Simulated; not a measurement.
# ZrO₂: density of states by element and shell

ZrO₂ in the tetragonal space group P4₂/nmc, with a = 3.596 Å and c = 5.177 Å. Computed with PBE and spin–orbit coupling (a plane-wave cutoff of 420 eV and 8 × 8 × 6 k-points); the density of states was taken on 12 × 12 × 8 k-points. The curves are smoothed (Gaussian, σ = 0.23 eV). Zero is the top of the valence band.

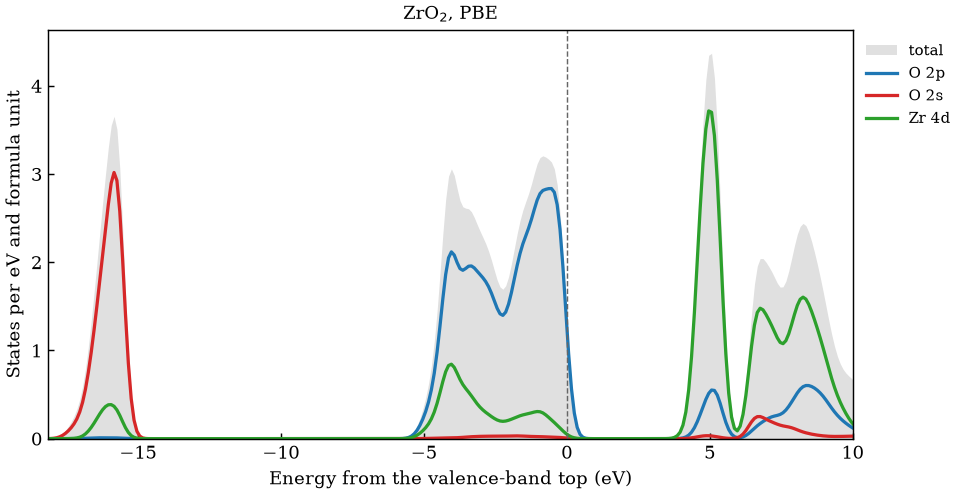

## Questions

1. What are the lowest empty states made of?
2. Which shell gives the states between −17.5 and −15.3 eV, and how many electrons per formula unit do they hold?
3. What are the highest filled states made of?

## Answers

1. Mostly Zr 4d (86 %) with O 2p (12 %), counted over 1.5 eV from the edge.
2. Mainly O 2s (80 %); 4 electrons.
3. Almost purely O 2p (91 %), counted over the uppermost 1 eV.

PBE as a rule gives too small a gap. Pure ZrO₂ takes this form only at high temperature.

Run time: 64 s on 4 threads of Intel Xeon Platinum 8488C (Sapphire Rapids), shared host (SCF, bands and DOS, PBE, spin-orbit, ZrO2, 6 atoms, k-mesh 8×8×6, cutoff 420 eV, dense mesh 12×12×8).
